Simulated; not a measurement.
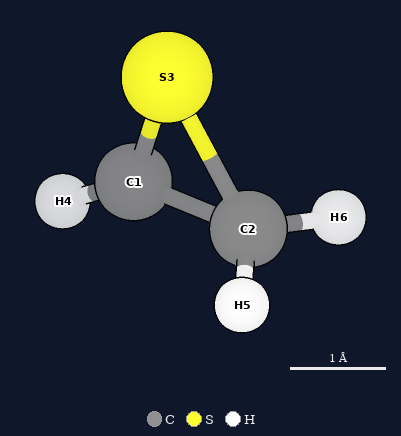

**Figure 1.** The structure as given in the input (ball-and-stick view, seen at a tilt; atoms are numbered from 1 in the order of the input).

Run report: C2H3S (charge +1), single-point calculation

The run: single-point calculation of C2H3S, charge +1, SMILES [CH+]1CS1. Method and program: RKS wB97M-V/def2-TZVPP.

The geometry is a minimum found at another level. The geometry comes from this level: PBE0-D4/def2-TZVP.

Output:
```
Functional definition: wB97M-V
  name "wB97M-V"
  cite "Mardirossian & Head-Gordon, J. Chem. Phys. 144, 214110 (2016) doi:10.1063/1.4952647"
  cite "Becke, J. Chem. Phys. 107, 8554 (1997) doi:10.1063/1.475007"
  cite "Vydrov & Van Voorhis, J. Chem. Phys. 133, 244103 (2010) doi:10.1063/1.3521275"
  # Of w^i u^j: cxij and so on, Table III.
  parameter omega = 0.3/bohr
  parameter cx = 0.15
  parameter cx01 = 1.007
  parameter cx10 = 0.259
  parameter css00 = 0.443
  parameter css04 = -1.437
  parameter css10 = -4.535
  parameter css20 = -3.390
  parameter css43 = 4.278
  parameter cos00 = 1.000
  parameter cos10 = 1.358
  parameter cos20 = 2.924
  parameter cos21 = -8.812
  parameter cos60 = -1.390
  parameter cos61 = 9.142
  parameter b = 6.0
  parameter c = 0.01
  gx(w, u) = 1 - cx + cx01*u + cx10*w
  gss(w, u) = css00 + css04*u^4 + css10*w + css20*w^2 + css43*w^4*u^3
  gos(w, u) = cos00 + cos10*w + (cos20 + cos21*u)*w^2 + (cos60 + cos61*u)*w^6
  exchange = spin_sum(e_x_unif_sr(omega)*gx(b97_w, b97_u_x)) + cx*exact_x_sr(omega) + exact_x_lr(omega)
  correlation = spin_sum(e_c_pw_mod_same_spin*gss(b97_w, b97_u_same))
      + integral(e_c_pw_mod_opposite_spin*gos(b97_w_opposite, b97_u_opposite)) + vv10(b, c)
828 factors; their error is unknown
185 factors; integrals over basis functions are off by at most 1.1e-5 eV
mean field evaluation 1: about -12941.0095 eV, gradient 5.6e1 eV
mean field evaluation 2: about -12939.0516 eV, gradient 6.1e1 eV
mean field evaluation 4: about -12947.8452 eV, gradient 2.5e0 eV
mean field evaluation 8: about -12947.8654 eV, gradient 8.8e-2 eV
mean field evaluation 16: about -12947.8569 eV, gradient 7.4e-5 eV
mean field -12947.85694076 eV, -475.8249662003 hartree, gradient 7.4e-5 eV, S^2 0.000000; 0 other end points of the search recorded, 0 dependent functions left out
reference -12947.85697756 eV, -475.8249675525 hartree; 15, 15 occupied and 131, 131 virtual orbitals, 828 factors
Total energy: -12947.85697756 eV, -475.8249675525 hartree
```

This output came from the following input.

Input file:
```yaml
crystal:
  periodic: [false, false, false]
  atoms:
    - {symbol: C, position_ang: [-0.325032, -0.706998, -0.264586]}
    - {symbol: C, position_ang: [0.160478, 0.605078, 0.095969]}
    - {symbol: S, position_ang: [0.710792, -0.988825, 0.920119]}
    - {symbol: H, position_ang: [-0.992356, -1.244825, -0.930739]}
    - {symbol: H, position_ang: [0.909471, 1.084452, -0.529594]}
    - {symbol: H, position_ang: [-0.463352, 1.251118, 0.708821]}
basis:
  gaussian: {orbitals: def2-TZVPP}
total_charge: 1
hamiltonian: {xc: {name: wB97M-V}}
```

Run as:
```bash
dft run in.yaml --threads 2 --pin off --events-out ev --progress --plain --max-ram 4352MiB
```

Summary:

| quantity | value |
| --- | --- |
| outcome | converged |
| total energy | −12947.8570 eV |
| SCF solution under orbital rotations | stable |
| hardware | 2 threads of Arm Neoverse V1, 23 GiB of memory available, shared host |
| wall time | 4.6 s (CPU time 8.9 s) |
| peak memory | 0.29 GiB |
